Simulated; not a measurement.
# H₂Cl (doublet): one geometry, many settings at distance H1–H2 along a hydrogen transfer = 0.926 Å

What do other methods and options give for H₂Cl (doublet) at this geometry, and how long do they take?

Method: the settings change from run to run; program: unnamed code, Gaussian basis.

7 further runs of the same task are left out: 6 that didn't finish, 1 set aside as unsound or not needed.

## (1) What is computed

The geometry derives from fragments relaxed apart (PBE0/def2-TZVP) and kept rigid, so it is no stationary point. A hydrogen atom is moved between rigid fragments.

3 atoms, charge 0, spin multiplicity 2.

Atoms are counted from 1 here; the program's logs count them from 0.

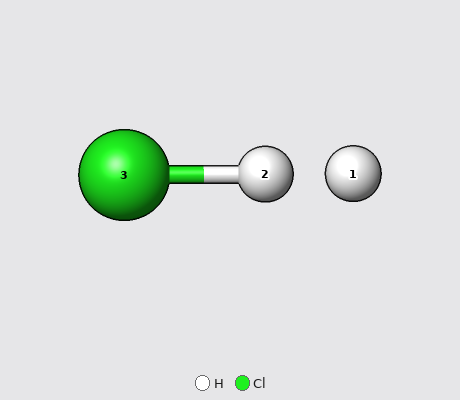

The geometry (hydrogen white, chlorine green); atoms are numbered from 1 in the order of the file.

## (2) CCSD(T)/aug-cc-pVDZ

in.yaml reads:

```yaml
crystal:
  periodic: [false, false, false]
  atoms:
    - {symbol: H, position_ang: [0.000000, 0.000000, -1.112333]}
    - {symbol: H, position_ang: [0.000000, 0.000000, -0.186333]}
    - {symbol: Cl, position_ang: [0.000000, 0.000000, 1.298667]}
basis:
  gaussian: {orbitals: aug-cc-pVDZ}
magnetization: {spin_polarized: false, initial_magnetization: 1}
hamiltonian: {xc: {name: PBE0}}
correlation: {method: ccsd_t, electrons: outside_noble_gas}
accuracy: high
```

Run with:

```console
$ dft run in.yaml --threads 1 --pin off --events-out ev --progress --plain --max-ram 2393MiB
```

Standard output, shortened:

```text
Functional definition: PBE0
  name "PBE0"
  cite "Adamo & Barone, J. Chem. Phys. 110, 6158 (1999) doi:10.1063/1.478522"
  cite "Perdew, Burke & Ernzerhof, Phys. Rev. Lett. 77, 3865 (1996) doi:10.1103/PhysRevLett.77.3865"
  parent pbe
[...]
758 factors; integrals over basis functions are off by at most 4.0e-9 eV
[...]
mean field -12548.64818029 eV, -461.1543148466 hartree, gradient 2.4e-8 eV, S^2 0.750000; 0 other end points of the search recorded, 0 dependent functions left out
[...]
5 core orbitals not correlated: weight in the atoms' cores, before any rotation towards them, 1.000 or more for the frozen orbitals, at most 0.000 for the correlated occupied ones
reference -12532.34251406 eV, -460.5550926648 hartree; 5, 4 occupied and 35, 36 virtual orbitals, 758 factors
second order -4.82021851 eV of doubles, -0.20821206 eV of singles
cycle   1  -5.37238598 eV  change   -3.4e-1 eV  update   4.2e-2
[...]
cycle  21  -5.50907195 eV  change  -1.2e-10 eV  update  4.7e-10
perturbative correction -0.13432452 eV, -0.0049363349 hartree
Total energy: -12537.98591053 eV, -460.7624836599 hartree
```

Run time: 4.2 s. Hardware: 1 thread of Intel Xeon Platinum 8488C, shared host.

From the report: correlation -5.6434 eV; T1 0.020; largest double amplitude 0.05. The orbitals are Kohn-Sham ones, so correlation energy and T1 don't compare with those on Hartree-Fock orbitals.

## (3) CCSDT(Q)/6-31G

in.yaml reads:

```yaml
crystal:
  periodic: [false, false, false]
  atoms:
    - {symbol: H, position_ang: [0.000000, 0.000000, -1.112333]}
    - {symbol: H, position_ang: [0.000000, 0.000000, -0.186333]}
    - {symbol: Cl, position_ang: [0.000000, 0.000000, 1.298667]}
basis:
  gaussian: {orbitals: 6-31G}
magnetization: {spin_polarized: false, initial_magnetization: 1}
hamiltonian: {xc: {name: B3LYP}}
correlation: {method: ccsdt_q, electrons: outside_noble_gas, diis_vectors: 1}
scf: {lower_state_search: off}
output: {forces: true}
```

Same command.

Standard output, shortened:

```text
Functional definition: B3LYP
  name "B3LYP"
  cite "Stephens, Devlin, Chabalowski & Frisch, J. Phys. Chem. 98, 11623 (1994) doi:10.1021/j100096a001"
  cite "Becke, Phys. Rev. A 38, 3098 (1988) doi:10.1103/PhysRevA.38.3098"
  cite "Lee, Yang & Parr, Phys. Rev. B 37, 785 (1988) doi:10.1103/PhysRevB.37.785"
  cite "Vosko, Wilk & Nusair, Can. J. Phys. 58, 1200 (1980) doi:10.1139/p80-159"
[...]
316 factors; integrals over basis functions are off by at most 1.2e-7 eV
[...]
mean field -12552.26896536 eV, -461.2873762437 hartree, gradient 1.3e-6 eV, S^2 0.750000; 0 other end points of the search recorded, 0 dependent functions left out
5 core orbitals not correlated: weight in the atoms' cores, before any rotation towards them, 1.000 or more for the frozen orbitals, at most 0.000 for the correlated occupied ones
reference -12531.16662301 eV, -460.5118794658 hartree; 5, 4 occupied and 7, 8 virtual orbitals, 316 factors
second order -1.52879367 eV of doubles, -0.19634232 eV of singles
cycle   1  -1.96190737 eV  change   -2.3e-1 eV  update   4.1e-2
[...]
cycle  16  -2.09086895 eV  change   -4.9e-7 eV  update   6.7e-7
perturbative correction -0.00080003 eV, -0.0000294007 hartree
[...]
Total energy: -12533.25829199 eV, -460.5887468832 hartree
Atom 0 at     0.000000     0.000000    -1.112333 Å, force     0.000000    -0.000000     0.324016 eV/Å
Atom 1 at     0.000000     0.000000    -0.186333 Å, force     0.000000    -0.000000    -1.805723 eV/Å
Atom 2 at     0.000000     0.000000     1.298667 Å, force    -0.000000    -0.000000     1.481707 eV/Å
Dipole moment:    -0.000000    -0.000000    -0.320201 e Å
Checks for a lower state left out: starts, cluster_reference, orbital_swaps, neighbouring_geometries, increment
```

It took 8 s on 1 thread of Intel Xeon Platinum 8488C, shared host.

From the report: correlation -2.0917 eV; T1 0.022; largest double amplitude 0.09. The orbitals are Kohn-Sham ones, so correlation energy and T1 don't compare with those on Hartree-Fock orbitals.

## (4) BCCD on ROHF/6-31G

Edit in.yaml of step 3 so:

```diff
@@ -9,5 +9,3 @@
 magnetization: {spin_polarized: false, initial_magnetization: 1}
-hamiltonian: {xc: {name: B3LYP}}
-correlation: {method: ccsdt_q, electrons: outside_noble_gas, diis_vectors: 1}
+correlation: {method: bccd, electrons: valence, diis_vectors: 2}
 scf: {lower_state_search: off}
-output: {forces: true}
```

Same command.

Standard output, shortened:

```text
Functional definition: HF
  name "HF"
  cite "Fock, Z. Phys. 61, 126 (1930) doi:10.1007/BF01340294"
  parent pbe
[...]
204 factors; integrals over basis functions are off by at most 7.3e-4 eV
[...]
mean field -12531.26428567 eV, -460.5154685023 hartree, gradient 1.2e-6 eV, S^2 0.750000; 0 other end points of the search recorded, 0 dependent functions left out
5 core orbitals not correlated: weight in the atoms' cores, before any rotation towards them, 1.000 or more for the frozen orbitals, at most 0.000 for the correlated occupied ones
reference -12531.26428567 eV, -460.5154685023 hartree; 5, 4 occupied and 7, 8 virtual orbitals, 204 factors
second order -1.50851489 eV of doubles, -0.14161541 eV of singles
cycle   1  -1.91079193 eV  change   -2.6e-1 eV  update   4.2e-2
[...]
cycle  11  -2.01006039 eV  change    7.7e-6 eV  update   5.2e-6
Total energy: -12533.27434606 eV, -460.5893368594 hartree
Checks for a lower state left out: stability, starts, cluster_reference, orbital_swaps, neighbouring_geometries, increment
```

Run time: 0.49 s. Hardware: 1 thread of Intel Xeon Platinum 8488C, shared host.

From the report: correlation -2.0101 eV; largest double amplitude 0.09.

## (5) NEVPT2(9,5)/6-31G

Edit in.yaml of step 4 so:

```diff
@@ -9,3 +9,3 @@
 magnetization: {spin_polarized: false, initial_magnetization: 1}
-correlation: {method: bccd, electrons: valence, diis_vectors: 2}
-scf: {lower_state_search: off}
+correlation: {method: sc_nevpt2, electrons: valence, active_space: {window: {electrons: 9, orbitals: 5}, states: [{multiplicity: 2, weights: [1, 0.5, 1]}]}}
+scf: {lower_state_search: light}
```

The command is unchanged.

Standard output, shortened:

```text
Functional definition: HF
  name "HF"
  cite "Fock, Z. Phys. 61, 126 (1930) doi:10.1007/BF01340294"
  parent pbe
[...]
316 factors; integrals over basis functions are off by at most 1.2e-7 eV
[...]
mean field -12531.26438361 eV, -460.5154721015 hartree, gradient 1.2e-6 eV, S^2 0.750000; 3 other end points of the search recorded, 0 dependent functions left out
reference -12531.26438361 eV, -460.5154721015 hartree; 10, 9 occupied and 7, 8 virtual orbitals, 316 factors
state -12531.10421003 eV, -460.5095858311 hartree
state -12529.72600075 eV, -460.4589375744 hartree
state -12529.72600075 eV, -460.4589375744 hartree
state -12531.10421003 eV, -460.5095858311 hartree; corrected -12532.54025135 eV, -460.5623593763 hartree
state -12529.72600075 eV, -460.4589375744 hartree; corrected -12530.76280117 eV, -460.4970392869 hartree
state -12529.72600075 eV, -460.4589375744 hartree; corrected -12530.76280117 eV, -460.4970392869 hartree
an earlier search ended where averaged states of different weights were degenerate, so these states were given the mean of their weights and the orbitals were optimised with it
Total energy: -12531.47378124 eV, -460.5231673227 hartree
```

Wall time 0.39 s (1 thread of Intel Xeon Platinum 8488C, shared host).

From the report: 3 determinants; active occupations (of the averaged states) 2.00, 2.00, 1.70, 1.70, 1.60.

## (6) BCCD(T) on ROHF/def2-SVP

in.yaml reads:

```yaml
crystal:
  periodic: [false, false, false]
  atoms:
    - {symbol: H, position_ang: [0.000000, 0.000000, -1.112333]}
    - {symbol: H, position_ang: [0.000000, 0.000000, -0.186333]}
    - {symbol: Cl, position_ang: [0.000000, 0.000000, 1.298667]}
basis:
  gaussian: {orbitals: def2-SVP}
magnetization: {spin_polarized: false, initial_magnetization: 1}
correlation: {method: bccd_t, electrons: outside_noble_gas}
accuracy: high
```

Launched as before.

Standard output, shortened:

```text
Functional definition: HF
  name "HF"
  cite "Fock, Z. Phys. 61, 126 (1930) doi:10.1007/BF01340294"
  parent pbe
[...]
440 factors; integrals over basis functions are off by at most 4.1e-9 eV
[...]
mean field -12528.20829151 eV, -460.4031627883 hartree, gradient 3.3e-8 eV, S^2 0.750000; 3 other end points of the search recorded, 0 dependent functions left out
determinant -12528.20829151 eV, -460.4031627883 hartree, with singles and doubles -12533.20139051 eV, -460.5866557921 hartree
determinant -12526.65516286 eV, -460.3460863634 hartree, with singles and doubles -12531.42897685 eV, -460.5215207915 hartree
5 core orbitals not correlated: weight in the atoms' cores, before any rotation towards them, 1.000 or more for the frozen orbitals, at most 0.000 for the correlated occupied ones
reference -12528.20829151 eV, -460.4031627883 hartree; 5, 4 occupied and 18, 19 virtual orbitals, 440 factors
second order -4.28919780 eV of doubles, -0.15232482 eV of singles
cycle   1  -5.00023954 eV  change   -7.1e-3 eV  update   4.5e-3
[...]
cycle  18  -4.99639964 eV  change  -4.2e-10 eV  update  2.1e-10
perturbative correction -0.07440861 eV, -0.0027344661 hartree
Total energy: -12533.27909976 eV, -460.5895115544 hartree
```

Run time: 1.4 s. Hardware: 1 thread of Intel Xeon Platinum 8488C, shared host.

From the report: correlation -5.0708 eV; largest double amplitude 0.07.

## (7) CISD/6-31G

Edit in.yaml of step 6 so:

```diff
@@ -7,5 +7,5 @@
 basis:
-  gaussian: {orbitals: def2-SVP}
+  gaussian: {orbitals: 6-31G}
 magnetization: {spin_polarized: false, initial_magnetization: 1}
-correlation: {method: bccd_t, electrons: outside_noble_gas}
+correlation: {active_space: {ras: {orbitals: [4, 1, 7], electrons: 9, max_holes: 2, max_particles: 2}, fixed_orbitals: true}}
 accuracy: high
```

The command is unchanged.

Standard output:

```text
Functional definition: HF
  name "HF"
  cite "Fock, Z. Phys. 61, 126 (1930) doi:10.1007/BF01340294"
  parent pbe
  exchange = exact_x
  correlation = 0
324 factors; integrals over basis functions are off by at most 3.9e-9 eV
mean field evaluation 1: about -12530.7222 eV, gradient 9.5e0 eV
mean field evaluation 2: about -12530.7336 eV, gradient 9.5e0 eV
mean field evaluation 4: about -12531.2597 eV, gradient 6.4e-1 eV
mean field evaluation 8: about -12531.2644 eV, gradient 6.3e-3 eV
mean field evaluation 16: about -12528.8297 eV, gradient 1.5e1 eV
mean field evaluation 32: about -12531.2632 eV, gradient 3.2e-1 eV
mean field -12531.26438362 eV, -460.5154721019 hartree, gradient 1.1e-8 eV, S^2 0.750000; 3 other end points of the search recorded, 0 dependent functions left out
reference -12531.26438362 eV, -460.5154721019 hartree; 10, 9 occupied and 7, 8 virtual orbitals, 324 factors
state -12533.22250480 eV, -460.5874317282 hartree
Total energy: -12533.22250480 eV, -460.5874317282 hartree
```

Run time: 0.4 s. Hardware: 1 thread of Intel Xeon Platinum 8488C, shared host.

From the report: 674 determinants.

(Part 1 of 2 ends here.)
